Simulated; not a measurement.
# Rb3NbO8: a trial structure relaxed

Where does Rb3NbO8 go from the start given, structure listed in a database for this formula (I-42m, No. 121)?

Program: an electronic-structure code. Level of theory: DFT PBE, scalar-relativistic, plane waves, PAW. These are calculated values, not measurements.

### 1 Starting point

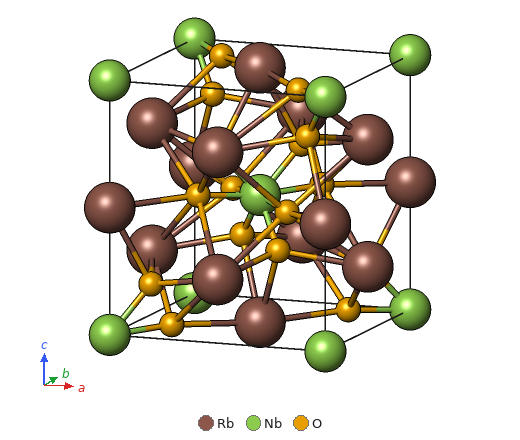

The starting structure, seen slightly off an axis (rubidium brown, niobium green, oxygen amber). Atoms on the faces are drawn again on the opposite ones. The cell drawn here is the conventional one.

As a file:

```
CELL_PARAMETERS angstrom
-3.55891 3.55891 3.98301
3.55891 -3.55891 3.98301
3.55891 3.55891 -3.98301
ATOMIC_POSITIONS crystal
Rb 0.50000 0.50000 0.00000
Rb 0.25000 0.75000 0.50000
Rb 0.75000 0.25000 0.50000
Nb 0.00000 0.00000 0.00000
O 0.95067 0.67625 0.00000
O 0.32375 0.32375 0.27441
O 0.04933 0.04933 0.72559
O 0.67625 0.95067 0.00000
O 0.77340 0.18611 0.00000
O 0.81389 0.81389 0.58729
O 0.22660 0.22660 0.41271
O 0.18611 0.77340 0.00000
```

### 2 Quick check of gap, pressure and forces

input.yaml

```yaml
crystal:
  lattice:
    - [-3.5589055316, 3.5589055316, 3.983012859]
    - [3.5589055316, -3.5589055316, 3.983012859]
    - [3.5589055316, 3.5589055316, -3.983012859]
  atoms:
    - { symbol: Rb, position: [0.5, 0.5, 0.0] }
    - { symbol: Rb, position: [0.25, 0.75, 0.5] }
    - { symbol: Rb, position: [0.75, 0.25, 0.5] }
    - { symbol: Nb, position: [0.0, 0.0, 0.0] }
    - { symbol: O, position: [0.95066653, 0.67625206, 0.0] }
    - { symbol: O, position: [0.32374794, 0.32374794, 0.27441447] }
    - { symbol: O, position: [0.04933347, 0.04933347, 0.72558553] }
    - { symbol: O, position: [0.67625206, 0.95066653, 0.0] }
    - { symbol: O, position: [0.77340081, 0.18611482, 0.0] }
    - { symbol: O, position: [0.81388518, 0.81388518, 0.58728599] }
    - { symbol: O, position: [0.22659919, 0.22659919, 0.41271401] }
    - { symbol: O, position: [0.18611482, 0.77340081, 0.0] }
basis:
  ecutwfc: 420
kpoints:
  mp_grid: { grid: [4, 4, 4] }
hamiltonian:
  xc: pbe
scf:
  occupations: { method: gaussian, width: 0.1 }
  lower_state_search: "off"
output:
  forces: true
  stress: true
  eigenvalues: true
```

On the command line:

```sh
$ dft run input.yaml --threads 1 --pin off --max-ram 2560MiB --backend cpu --events-out ev --progress --plain --runs-dir out
```

The log of the run:

```text
Warning: RAYON_NUM_THREADS=1 ignored (pool sized by the plan → 1); use --threads N
Engine: dft, aarch64-unknown-linux-gnu
Pseudopotentials: kind: paw
Pseudopotential: Rb, paw, valence charge 9, recommended cutoff 420 eV (normal), Rb.paw
Pseudopotential: Nb, paw, valence charge 13, recommended cutoff 420 eV (normal), Nb.paw
Pseudopotential: O, paw, valence charge 6, recommended cutoff 420 eV (normal), O.paw
Functional definition: PBE
  parameter kappa = 0.804
  parameter beta = 0.06672455060314922
  exchange = pbe_x(kappa = kappa, mu = beta*pi^2/3)
  correlation = pbe_c(beta = beta)
Crystal: 12 atoms, lattice volume = 201.792 Å³
Basis set: ecut = 420 eV, 3945 PW (Γ), exchange–correlation on 90×90×90 points (8 copies of the dense FFT grid, shifted against one another)
Bands: 56, of which v1, the nominal top of the filled ones, is band 44 counted from 1 (43 counted from 0)
Symmetry: 8 space group operations
Space group: I-42m (ITA 121), of the structure as read, at distance tolerance 5.9e-5 Å
k-points: 13 of 64 (time reversal used)
Non-local potential: Rb, projectors of the file, l = 0: 3, l = 1: 2, l = 2: 2
Non-local potential: Nb, projectors of the file, l = 0: 3, l = 1: 2, l = 2: 2, l = 3: 1
Non-local potential: O, projectors of the file, l = 0: 2, l = 1: 2, l = 2: 1
PAW form: soft (Blöchl's): semilocal exchange-correlation on the pseudo side does not see the compensation charge
PAW one-centre angular grid: Rb, 110 points (default); XC on 64 Gauss nodes
PAW one-centre angular grid: Nb, 590 points (default); XC on 64 Gauss nodes
PAW one-centre angular grid: O, 110 points (default); XC on 64 Gauss nodes
Initial density: superposition of atomic densities (neutral atoms: chi_scale 0, normalization atom), corrected by the library's trained network
Initial wavefunctions: pseudopotential atomic-orbital guess
Functional: x = pbe(κ = 0.804, μ = 0.2195149727645171), c = pbe(β = 0.06672455060314922)
SCF iter   1: F=—  HF=-18890.726192 eV  |F-HF|=—  |Δ(HF+E_count)|=         —  Δρ=5.72e-3  dr2=3.83e-2  ethr=1.77e-3  ⟨swp⟩=6.3  Hψ=2863  notcnv=0
preconditioner: auto → Resta (q_TF=auto, 2.376 Å⁻¹)  ε∞=4.0  [insulator: Δε(μ)=2.676 eV  Ē_g=12.886 eV  σ=0.100 eV  W_gap=1.00  n_scr=50 (ndim 8)  ℏωp=22.5 eV  f_vac=0.087  D(μ)=0.00/eV (n_scr^D=0)  ε∞_Penn≈4.0]
SCF iter   2: F=—  HF=-18890.731341 eV  |F-HF|=—  |Δ(HF+E_count)|=   5.15e-3  Δρ=2.61e-3  dr2=6.16e-3  ethr=4.35e-5  ⟨swp⟩=2.6  Hψ=1324  notcnv=0  defer=7
SCF iter   3: F=—  HF=-18890.732697 eV  |F-HF|=—  |Δ(HF+E_count)|=   1.36e-3  Δρ=1.37e-3  dr2=1.56e-3  ethr=7.01e-6  ⟨swp⟩=2.0  Hψ=906  notcnv=0  defer=5
automatic band count: iteration 3 solves 53 bands in place of 56: the levels show a gap, and the empty bands left out lie too high to hold charge; the band table lists the bands solved (type scf.n_extra_bands for more)
SCF iter   4: F=—  HF=-18890.733695 eV  |F-HF|=—  |Δ(HF+E_count)|=   9.98e-4  Δρ=8.64e-4  dr2=9.04e-4  ethr=1.78e-6  ⟨swp⟩=2.0  Hψ=907  notcnv=0  defer=5
SCF iter   5: F=—  HF=-18890.733789 eV  |F-HF|=—  |Δ(HF+E_count)|=   9.42e-5  Δρ=1.71e-4  dr2=6.38e-5  ethr=1.03e-6  ⟨swp⟩=2.0  Hψ=868  notcnv=0  defer=5
SCF iter   6: F=—  HF=-18890.734004 eV  |F-HF|=—  |Δ(HF+E_count)|=   2.15e-4  Δρ=5.23e-5  dr2=7.99e-6  ethr=7.26e-8  ⟨swp⟩=2.0  Hψ=1007  notcnv=0  defer=5
SCF iter   7: F=—  HF=-18890.734006 eV  |F-HF|=—  |Δ(HF+E_count)|=   2.09e-6  Δρ=1.19e-5  dr2=3.59e-7  ethr=9.08e-9  ⟨swp⟩=2.0  Hψ=1024  notcnv=0  defer=5
SCF iter   8: F=-18890.734006 eV  HF=-18890.734006 eV  |F-HF|=2.74e-8  |Δ(HF+E_count)|=   2.50e-7  Δρ=3.04e-6  dr2=2.28e-8  ethr=1.14e-10  ⟨swp⟩=9.2  Hψ=2911  notcnv=0
SCF 1 converged in 8 iterations: F = -18890.734006 eV  dr2 = 2.28e-8
SCF converged after 8 iterations
Free energy (F): -18890.734006 eV
Harris-Foulkes:  -18890.734006 eV  (|F-HF|=2.74e-8)
Internal energy: -18890.734006 eV  (E = F + TS)
E sigma→0 (E₀):  -18890.734006 eV
Fermi energy:    6.650318 eV
--- Per-component energies (eV) ---
  E_band       = -566.798402
  E_kinetic    = 2362.400799
  E_local      = -6699.910831  (includes V_loc(G=0)·N_el)
  E_nonlocal   = 1019.304423
  E_hartree    = 2311.148959
  E_xc         = -1157.591415
  E_vxc        = -1376.415741  (∫ρ·V_xc dr)
  E_paw        = -12184.009361  (= ΣΔE_a)
  E_vpaw       = -494.497178  (= ΣTr[D̂ρ^β])
  E_aug_tail   = 0.018972  (compensation charges beyond the density's cutoff)
  E_ewald      = -4542.095551
  E_smearing   = -0.000000  (= −TS)
  E_closure    = 0.000000  (closes the sum)
  Σ components = -18890.734006   (vs F -18890.734006, Δ=0.00e0)
--- Forces (eV/Å), atoms counted from 1 ---
  atom   1  Rb    -0.00000000     0.00000000    -0.00000000
  atom   2  Rb     0.00000000     0.00000000     0.00000000
  atom   3  Rb    -0.00000000    -0.00000000     0.00000000
  atom   4  Nb    -0.00000000     0.00000000     0.00000000
  atom   5  O      0.10532448    -0.10532448     0.23059319
  atom   6  O     -0.10532448    -0.10532448    -0.23059319
  atom   7  O      0.10532448     0.10532448    -0.23059319
  atom   8  O     -0.10532448     0.10532448     0.23059319
  atom   9  O     -0.18927804     0.18927804    -0.04843173
  atom  10  O      0.18927804     0.18927804     0.04843173
  atom  11  O     -0.18927804    -0.18927804     0.04843173
  atom  12  O      0.18927804    -0.18927804    -0.04843173
  max |Σ_I F_I| component: 5.55e-17 eV/Å
--- Stress (GPa, compression-positive) ---
        0.500280       0.000000       0.000000
        0.000000       0.500280       0.000000
        0.000000       0.000000       0.862436
  P = ⅓ Tr σ = 0.6210 GPa (6.210 kbar)
--- Band table (eV; the first three rows and the last of 13) ---
  k-point 0: bands = ["-49.9280", "-26.3128", "-26.3128", "-25.9888", "-20.1541", "-19.8105", "-19.7650", "-15.8462", "-15.5798", "-15.2949", "-15.2949", "-9.4864", "-9.4686", "-9.4686", "-9.3398", "-4.3843", "-4.3407", "-4.3407", "-4.3205", "-3.9562", "-3.9562", "-3.8239", "-3.8239", "-3.7765", "-0.6842", "-0.3995", "0.1110", "0.1110", "0.1581", "0.2939", "0.3472", "1.1680", "1.1680", "1.4584", "1.4584", "1.8293", "2.9409", "3.8264", "3.8264", "3.8495", "4.9226", "5.0382", "5.0408", "5.0408", "8.2372", "9.2308", "9.2369", "9.2369", "9.4843", "9.9539", "10.2376", "10.2376", "10.8337"]
  k-point 1: bands = ["-49.9280", "-26.3130", "-26.3128", "-25.9889", "-20.1509", "-19.8071", "-19.7686", "-15.8602", "-15.5781", "-15.3001", "-15.2868", "-9.5648", "-9.4577", "-9.4100", "-9.3037", "-4.4171", "-4.3722", "-4.2943", "-4.2047", "-3.9984", "-3.9595", "-3.8955", "-3.8265", "-3.7875", "-0.6287", "-0.2928", "-0.1052", "0.0884", "0.3433", "0.3444", "0.3527", "1.0806", "1.1713", "1.2666", "1.3230", "1.9730", "2.9748", "3.7176", "3.8189", "3.9074", "4.8842", "4.9726", "5.0403", "5.1713", "8.2726", "8.9706", "9.2404", "9.3800", "9.5450", "10.1824", "10.2771", "10.4498", "10.9067"]
  k-point 2: bands = ["-49.9280", "-26.3132", "-26.3128", "-25.9889", "-20.1479", "-19.8034", "-19.7722", "-15.8732", "-15.5732", "-15.3095", "-15.2787", "-9.5904", "-9.4466", "-9.4052", "-9.2704", "-4.3584", "-4.3478", "-4.3446", "-4.0990", "-4.0824", "-3.9582", "-3.9321", "-3.8199", "-3.8107", "-0.5776", "-0.2732", "-0.1678", "0.0728", "0.3176", "0.3906", "0.3987", "1.0015", "1.0718", "1.1993", "1.2211", "2.0668", "2.9658", "3.8161", "3.8338", "3.9135", "4.8433", "4.9296", "5.0814", "5.2725", "8.3000", "8.8224", "9.2311", "9.4160", "9.5687", "10.1270", "10.3904", "10.7116", "10.9130"]
  k-point 12: bands = ["-49.9280", "-26.3131", "-26.3131", "-25.9891", "-20.1466", "-19.7946", "-19.7790", "-15.8467", "-15.5359", "-15.3370", "-15.3370", "-9.6203", "-9.4738", "-9.2763", "-9.2763", "-4.4526", "-4.4526", "-4.3253", "-4.1803", "-3.9622", "-3.9622", "-3.8097", "-3.8039", "-3.8039", "-0.6344", "-0.1551", "-0.1551", "-0.0158", "0.0107", "0.2185", "0.3561", "1.2520", "1.2520", "1.3499", "1.3499", "1.8109", "2.8421", "3.8871", "3.8871", "3.9276", "4.9718", "4.9718", "5.0940", "5.1196", "8.0256", "8.8374", "8.8542", "9.6924", "9.6924", "10.4521", "10.4521", "10.5008", "11.2760"]
```

Run time: 8.9 s. Hardware: 1 thread of Arm Neoverse V2, shared host; peak memory 0.43 GiB.

Read-out: pressure 0.6 GPa, largest force 0.27 eV/Å, gap on this mesh 2.75 eV. By this gap the next run takes a mesh of 6×6×6 and a smearing of 0.02 eV.

(Part 1 of 2 ends here.)
